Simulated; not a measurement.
# The hydrogen interstitial H_i (bond centre, by O) in BaTiO3 (R3m) at charge 0, part 2 of 2

Wanted: the geometry of H_i (bond centre, by O) at charge 0 in BaTiO3 (R3m), and the states that it brings. We take a cell of 40 host atoms with 1 H put in.

Plane-wave PAW DFT, LDA; relaxation and single points of a defect supercell.

So far: Set-up; Geometry, LDA.

**2. Geometry, LDA (continued)**

Level of this step: plane-wave PAW DFT, LDA; relaxation of all atoms of a defect supercell; PAW set soft_1.

Step by step:

| step | energy less that of the first step (eV) | largest force component (eV/Å) |
| --- | --- | --- |
| 1 | 0.0000 | 32.3728 |
| 2 | -4.9622 | 14.3519 |
| 3 | -7.3358 | 7.5739 |
| 4 | -8.5946 | 2.8457 |
| 5 | -8.7774 | 1.5872 |
| 6 | -8.9655 | 0.9657 |
| 7 | -9.2173 | 1.4276 |
| 8 | -9.6270 | 1.8873 |
| 9 | -10.1318 | 2.1368 |
| 10 | -10.4922 | 1.7133 |
| 11 | -10.7267 | 0.2671 |
| 12 | -10.4905 | 2.2928 |
| 13 | -10.7357 | 0.3774 |
| 14 | -10.7535 | 0.2113 |
| 15 | -10.6838 | 0.4656 |
| 16 | -10.7587 | 0.0686 |
| 17 | -10.7613 | 0.0272 |
| 18 | -10.7615 | 0.0057 |

Relaxation steps 12, 15 were tried and not accepted.

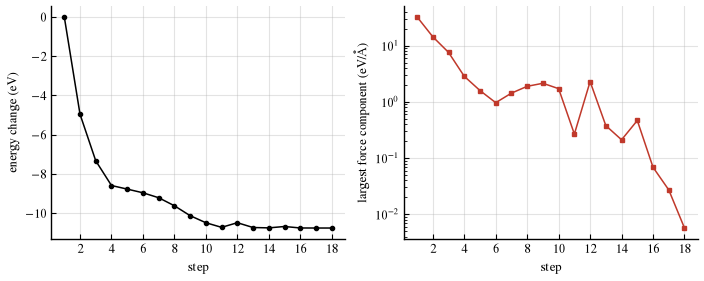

Energy and largest force along the relaxation.

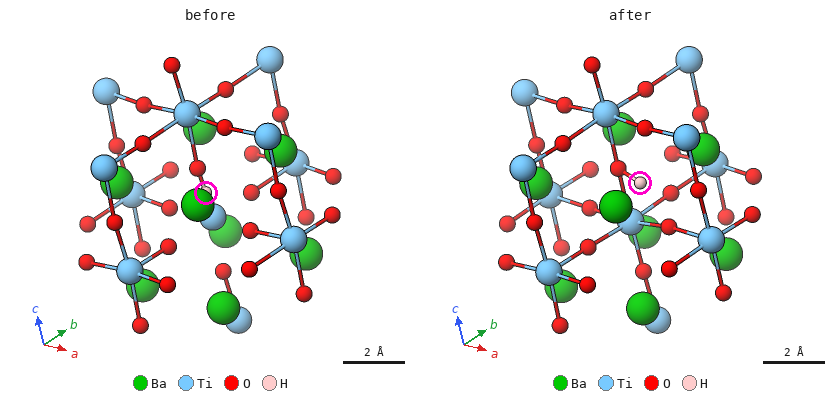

Before and after: the atoms that start within 5 Å of the centre. H41, which moves most, is ringed if it is among them.

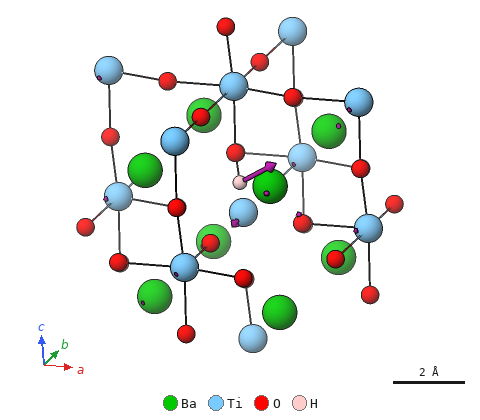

Displacements in the relaxation from the typed sites near the centre, exaggerated, the mean shift taken out; the longest in the cell stands for 1.09 Å.

The atoms that moved most (Å, from the sites as typed, ahead of the random displacement, the mean shift of all atoms taken out):

| atom | dx | dy | dz | length |
| --- | --- | --- | --- | --- |
| H41 | 0.664 | -0.105 | 0.857 | 1.089 |
| Ti32 | -0.116 | 0.106 | -0.222 | 0.272 |
| O35 | -0.034 | -0.122 | 0.053 | 0.137 |
| Ba16 | 0.100 | -0.034 | -0.054 | 0.119 |
| Ti12 | -0.064 | -0.029 | -0.090 | 0.114 |
| Ba6 | -0.055 | 0.052 | 0.068 | 0.101 |
| Ti17 | -0.037 | 0.013 | -0.089 | 0.097 |
| Ba21 | -0.058 | 0.010 | -0.065 | 0.087 |

The largest force component ends at 0.0057 eV/Å, within the tolerance of 0.02 eV/Å. The energy fell by 10.76 eV, counted from the randomly displaced start.

Neighbours of H41 at the end:

| atom | distance (Å) |
| --- | --- |
| O34 | 1.000 |
| O35 | 1.742 |
| Ti32 | 2.037 |
| Ba16 | 2.372 |
| Ba6 | 2.376 |
| O40 | 2.524 |
| Ti37 | 2.593 |
| O33 | 2.719 |
| O23 | 2.772 |

**3. Levels and charges at this geometry**

This run also reports how far each state near the gap is spread, and the spin density at the nuclei.

q0_M1.point/input.yaml reads:

```yaml
crystal:
  checkpoint: "../q0_M1.relax.run"
  host: checkpoint
basis:
  ecutwfc: 420
  xc_grid: 2
hamiltonian:
  xc: lda
  pseudopotentials: { kind: paw, paw: { folder: soft_1 }, xc_functional: pbe }
kpoints:
  mp_grid: { grid: [1, 1, 1], shift: [0.25, 0.25, 0.25] }
magnetization:
  spin_polarized: true
  initial_magnetization: 1
  spin_locking: { lock_magnetization: hard }
scf:
  occupations: { method: fixed }
  max_iter: 100
output:
  forces: true
  eigenvalues: true
  charged_corrections:
    epsilon: [6.34, 6.34, 6.04]
    static_epsilon: [86.5, 86.5, 48.1]
    defect_position: [0.750572, 0.750572, 0.373264]
  eigenstates: { localisation: true }
  populations: true
  efg: {}
checkpoint:
  write: "../q0_M1.point.run"
  compress: false
  write_wavefunctions: false
  write_every: 100000
```

Started as:

```console
$ dft run input.yaml --threads 4 --pin off --max-ram 15073MiB --backend cpu --events-out ev --progress --plain --runs-dir out
```

Numbers of over 12 decimals in the logs are rounded to 6 here.

Output:

```text
[...]
crystal.checkpoint: the structure is that of <dir>, a `relax` run, at its step 18: its result, under lda at a charge of 0 e; 41 atoms read, 0 with a starting moment; no density is read with it (checkpoint.read); crystal.structure_sha256 for this input is
Ba: output.efg is read without spin–orbit coupling, which moves field gradients at and beside such atoms by some per cent and up to a factor of two; PAW files take it under magnetization.noncollinear and magnetization.spin_orbit
[...]
Crystal: 41 atoms, lattice volume = 491.293 Å³
Basis set: ecut = 420 eV, 9651 PW (Γ), exchange–correlation on 108×108×108 points (8 copies of the dense FFT grid, shifted against one another)
Bands: 202, of which v1, the nominal top of the filled ones, is band 161 counted from 1 (160 counted from 0)
Symmetry: 1 space group operations
[...]
k-points: 1
[...]
Starting moments: Σ|m| = 1 μB on 41 of 41 sites
[...]
SCF iter   1: F=—  HF=-79255.447880 eV  |F-HF|=—  |Δ(HF+E_count)|=         —  Δρ=2.78e-2 (↑2.78e-2 ↓2.77e-2)  dr2=1.73e1  dr2_m=8.71e-2  M=1.000 μB ∫|m|=1.023 μB  β_m=0.30  ethr=3.10e-3  ⟨swp⟩=5.0  Hψ=1276  notcnv=0  defer=74
[...]
SCF iter  15: F=-79251.611592 eV  HF=-79251.611592 eV  |F-HF|=1.88e-8  |Δ(HF+E_count)|=   4.83e-9  Δρ=1.11e-6 (↑1.11e-6 ↓1.00e-6)  dr2=2.24e-8  dr2_m=2.57e-10  M=1.000 μB ∫|m|=1.158 μB  ethr=2.52e-11  ⟨swp⟩=3.0  Hψ=970  notcnv=0
SCF 1 converged in 15 iterations: F = -79251.611592 eV  dr2 = 2.24e-8
[...]
SCF converged after 15 iterations
[...]
Magnetization: 1.0000 μB (161.0000 up, 160.0000 down)
Absolute magnetization: 1.1586 μB (∫|ρ↑−ρ↓|, with the PAW one-centre terms)
[...]
Per-site moments (μB) at R_I (Å): [(0.00150704, 1.132717), (0.046586, 0.785255), (-0.00368087, 0.789567), [... 38 left out ...]
Free energy (F): -79251.611592 eV
[...]
Internal energy: -79251.611592 eV  (E = F + TS)
E sigma→0 (E₀):  -79251.611592 eV
Fermi energy:    13.055924 (↑ 13.055924, ↓ 10.368341) eV
[...]
--- Forces (eV/Å), atoms counted from 1 ---
  atom   1  Ba    -0.00068745     0.00258110    -0.00068432
  atom   2  Ti     0.00200533    -0.00087392    -0.00067647
  [... 12 atoms left out ...]
  atom  15  O      0.00065343     0.00120521    -0.00219011
  [... 7 atoms left out ...]
  atom  23  O      0.00105763    -0.00118607     0.00057957
  [... 2 atoms left out ...]
  atom  26  Ba    -0.00273773    -0.00200292     0.00238666
  [... 5 atoms left out ...]
  atom  32  Ti     0.00496431    -0.00253246     0.00501134
  atom  33  O      0.00174887    -0.00140241     0.00021832
  atom  34  O     -0.00471820     0.00566161    -0.00074851
  atom  35  O     -0.00251291     0.00146739    -0.00353055
  atom  36  Ba     0.00161370    -0.00052452     0.00106838
  atom  37  Ti     0.00176847    -0.00164290    -0.00041324
  [... 3 atoms left out ...]
  atom  41  H      0.00027963    -0.00016110    -0.00318700
  max |Σ_I F_I| component: 1.80e-5 eV/Å
--- PAW observables at the nuclei: V_zz in 10²¹ V/m², potentials from the cell's mean, atoms counted from 1 ---
  [... 28 lines on atoms farther from the defect left out ...]
  atom  15  O  V_zz =    +1.474206   η = 0.5653   by run symmetry: allowed
            electrostatic potential = -628.338231 V   contact ρ = 2128.854800 e/Å³   contact ρ_s (e/Å³): all electrons -0.036225, valence -0.047899
  [... 14 lines on atoms farther from the defect left out ...]
  atom  23  O  V_zz =    +1.770499   η = 0.3725   by run symmetry: allowed
[...]
atom  26  Ba V_zz =    -2.286022   η = 0.4302   by run symmetry: allowed
[...]
atom  32  Ti V_zz =    +1.966952   η = 0.9454   by run symmetry: allowed
[...]
atom  33  O  V_zz =    +1.476900   η = 0.6294   by run symmetry: allowed
[...]
atom  34  O  V_zz =    +9.998172   η = 0.4637   by run symmetry: allowed
[...]
atom  35  O  V_zz =    +2.453538   η = 0.7899   by run symmetry: allowed
[...]
atom  36  Ba V_zz =    +3.201365   η = 0.3799   by run symmetry: allowed
[...]
atom  37  Ti V_zz =    -1.980386   η = 0.1248   by run symmetry: allowed
[...]
atom  41  H  V_zz =    +2.911062   η = 0.0117   by run symmetry: allowed
[...]
--- Band table (eV) ---
[...]
--- Löwdin populations: 41 sites ---
  site symbol       q [e]    m [muB]
     0     Ba      8.2099     0.0004
     1     Ti     10.8493     0.0739
  [... 12 atoms left out ...]
    14      O      6.8478    -0.0075
  [... 7 atoms left out ...]
    22      O      6.8668    -0.0044
  [... 2 atoms left out ...]
    25     Ba      8.2130     0.0006
  [... 5 atoms left out ...]
    31     Ti     10.8768     0.1854
    32      O      6.8617    -0.0055
    33      O      6.8035     0.0008
    34      O      6.8906     0.0013
    35     Ba      8.2127     0.0006
    36     Ti     10.8603     0.2131
  [... 3 atoms left out ...]
    40      H      0.7169     0.0048
  spilling = 0.009361 (of n_electrons = 321.000000)
```

Wall time 26 s (4 threads of Arm Neoverse V1, shared host); peak memory 1.3 GiB.

The column dr2 measures how far the density is from self-consistency, as an energy; F and HF (Harris–Foulkes) agree once it is small.

From eigenstates.tsv, first k-point; energies on the run's zero. The participation number counts the atoms that a state is spread over, of 41; bands count from 0.

| spin | band | energy (eV) | occupation | participation | largest share on | share |
| --- | --- | --- | --- | --- | --- | --- |
| down | 154 | 10.143 | 1.00 | 18.3 | O14 | 0.10 |
| down | 155 | 10.161 | 1.00 | 18.2 | O29 | 0.14 |
| down | 156 | 10.270 | 1.00 | 16.6 | O4 | 0.09 |
| down | 157 | 10.297 | 1.00 | 21.5 | O19 | 0.08 |
| down | 158 | 10.354 | 1.00 | 17.9 | O3 | 0.09 |
| down | 159 | 10.368 | 1.00 | 16.8 | O20 | 0.09 |
| down | 160 | 13.200 | 0.00 | 14.2 | Ti7 | 0.12 |
| down | 161 | 13.218 | 0.00 | 11.4 | Ti7 | 0.14 |
| down | 162 | 13.250 | 0.00 | 14.6 | Ti27 | 0.10 |
| down | 163 | 13.313 | 0.00 | 13.6 | Ti2 | 0.10 |
| down | 164 | 13.338 | 0.00 | 13.2 | Ti17 | 0.11 |
| up | 155 | 10.161 | 1.00 | 16.5 | O29 | 0.15 |
| up | 156 | 10.268 | 1.00 | 16.2 | O4 | 0.09 |
| up | 157 | 10.300 | 1.00 | 21.4 | O19 | 0.08 |
| up | 158 | 10.357 | 1.00 | 17.8 | O3 | 0.09 |
| up | 159 | 10.372 | 1.00 | 16.8 | O20 | 0.09 |
| up | 160 | 13.056 | 1.00 | 11.5 | Ti37 | 0.15 |
| up | 161 | 13.142 | 0.00 | 14.2 | Ti37 | 0.11 |
| up | 162 | 13.192 | 0.00 | 14.0 | Ti22 | 0.11 |
| up | 163 | 13.197 | 0.00 | 11.8 | Ti7 | 0.14 |
| up | 164 | 13.249 | 0.00 | 13.4 | Ti2 | 0.12 |
| up | 165 | 13.289 | 0.00 | 13.6 | Ti7 | 0.11 |

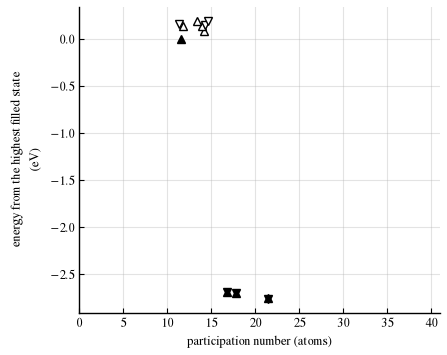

States next to the filling edge at the first k-point: energy against spread. Filled marks are occupied, open marks empty; triangles up and down are the spins.

Under LDA at one point at (¼, ¼, ¼), the highest filled state is spin up, spread over 12 of 41 atoms, and the lowest empty one, 0.09 eV above it, is spin up, spread over 14 of 41 atoms.

Valence electrons by atom (Löwdin), nearest atoms first, with the excess over far atoms of the same element, which can also hold differences between inequivalent host sites (the log counts sites from 0):

| atom | distance from the centre (Å) | electrons | excess |
| --- | --- | --- | --- |
| O34 | 0.94 | 6.803 | -0.074 |
| H41 | 1.09 | 0.717 | - |
| Ti32 | 1.17 | 10.877 | 0.028 |
| O35 | 2.06 | 6.891 | 0.013 |
| O33 | 2.18 | 6.862 | -0.016 |
| O15 | 2.28 | 6.848 | -0.030 |
| O23 | 2.28 | 6.867 | -0.011 |
| Ba26 | 2.98 | 8.213 | 0.004 |

The largest moments in the atoms' spheres: Ti37 0.13, Ti12 0.12, Ti32 0.11, Ti17 0.11, Ti2 0.05, Ti22 0.04 μB.

Contact couplings A = (2/3) μ0 ge μB gN μN ρs / (2S h), for each element's most abundant magnetic isotope:

| atom | isotope | distance from the centre (Å) | contact spin density (e/Å³) | A (MHz) |
| --- | --- | --- | --- | --- |
| H41 | 1H | 1.09 | 0.0101 | 6.7 |
| Ti37 | 47Ti | 3.00 | -0.156 | 5.8 |
| Ti32 | 47Ti | 1.17 | -0.131 | 4.9 |
| Ti12 | 47Ti | 3.98 | -0.125 | 4.7 |
| Ti17 | 47Ti | 4.88 | -0.122 | 4.6 |
| O39 | 17O | 3.00 | -0.0452 | 4.1 |
| O15 | 17O | 2.28 | -0.0362 | 3.3 |
| O34 | 17O | 0.94 | 0.0332 | -3.0 |
| O40 | 17O | 3.47 | -0.0275 | 2.5 |
| O19 | 17O | 4.87 | -0.0273 | 2.5 |

**4. A series in k-mesh**

q0_M1.s0/input.yaml reads:

```yaml
crystal:
  checkpoint: "../q0_M1.relax.run"
  host: checkpoint
basis:
  ecutwfc: 420
  xc_grid: 2
hamiltonian:
  xc: lda
  pseudopotentials: { kind: paw, paw: { folder: soft_1 }, xc_functional: pbe }
kpoints:
  mp_grid: { grid: [1, 1, 1] }
magnetization:
  spin_polarized: true
  initial_magnetization: 1
  spin_locking: { lock_magnetization: hard }
scf:
  occupations: { method: fermi_dirac, width: 0.01 }
  max_iter: 100
output:
  forces: true
  eigenvalues: true
  charged_corrections:
    epsilon: [6.34, 6.34, 6.04]
    static_epsilon: [86.5, 86.5, 48.1]
    defect_position: [0.750572, 0.750572, 0.373264]
checkpoint:
  write: "../q0_M1.s0.run"
  compress: false
  write_wavefunctions: false
  write_every: 100000
```

Single points on the same structure, on Arm Neoverse V1, shared host:

| setting | threads | energy less the last (eV) | largest force (eV/Å) | SCF cycles | time | peak memory (GiB) |
| --- | --- | --- | --- | --- | --- | --- |
| 1x1x1 Gamma | 4 | 5.3582 | 1.718 | 14 | 13 s | 0.87 |
| 1x1x1 zone corner | 4 | -1.5778 | 0.818 | 16 | 16 s | 1.2 |
| 2x2x2 Gamma | 4 | -0.0506 | 0.151 | 13 | 79 s | 2.9 |
| 2x2x2 shifted | 4 | 0.1666 | 0.076 | 17 | 1.8 min | 2.3 |
| 3x3x3 Gamma | 4 | 0.0000 | 0.140 | 16 | 5.7 min | 3.3 |

**5. What came out**

| Item | Value |
| --- | --- |
| charge | 0 |
| total moment | 1.00 μB, locked in the input |
| energy gained in the first finished relaxation of this state as set up | 10.76 eV, from the start as set up |
| largest displacement from the places given at the start | 1.09 Å |
| neighbours of H41 | O 1.00, O 1.74, Ti 2.04, Ba 2.37, Ba 2.38, O 2.52 Å |
| highest filled state at the first k-point | spin up, spread over 12 of 41 atoms |
| lowest empty state at the first k-point | 0.09 eV above it, spin up, spread over 14 of 41 atoms |
| largest moment in an atom's sphere | 0.13 μB on Ti37 |

What this shows: At charge 0 the cell relaxes by 10.76 eV from its start (a figure that depends in part on that start) in its first finished relaxation; after the last one (LDA) atoms stand up to 1.09 Å from the places given at the start; at the first k-point the highest filled state is spread over 12 of 41 atoms and the lowest empty one lies 0.09 eV above it. The energy fell by 10.761 eV from the randomly displaced start; against the sites as typed, H41 ends farthest off, by 1.09 Å, once the mean shift is taken out. H41 ends 1.09 Å from where it was put, so the defect's name tells the start alone. Under LDA the spin or a carrier reads as spread out; as far as it is, those hyperfine couplings shrink as the cell grows and aren't those of a centre alone. Keep in mind: one k-point off the zone centre stands for the whole zone; the images are only 7.9 Å apart; the static dielectric constant is over ten times the electronic one, which points to a soft mode and may be far too large; LDA makes the gap too small and tends to spread out bound carriers; spin–orbit coupling, which can matter with heavy atoms, is left out.

[Logs are printed without paths, hosts, clocks, repeated set-up lines and the standing remarks that a program may print on its own settings, such as how far it seeks lower states.]

[Hosts, paths, dates, database ids (printed as entryN), source tags and the programs' standing remarks are cut or masked in the printed files.]

[A defect's name tells the site on which it was built; relaxed atoms can leave that site.]

[For some hosts the program warned that the k-mesh of the response run may be too coarse for force constants and the static dielectric constant; such warnings are not shown here.]
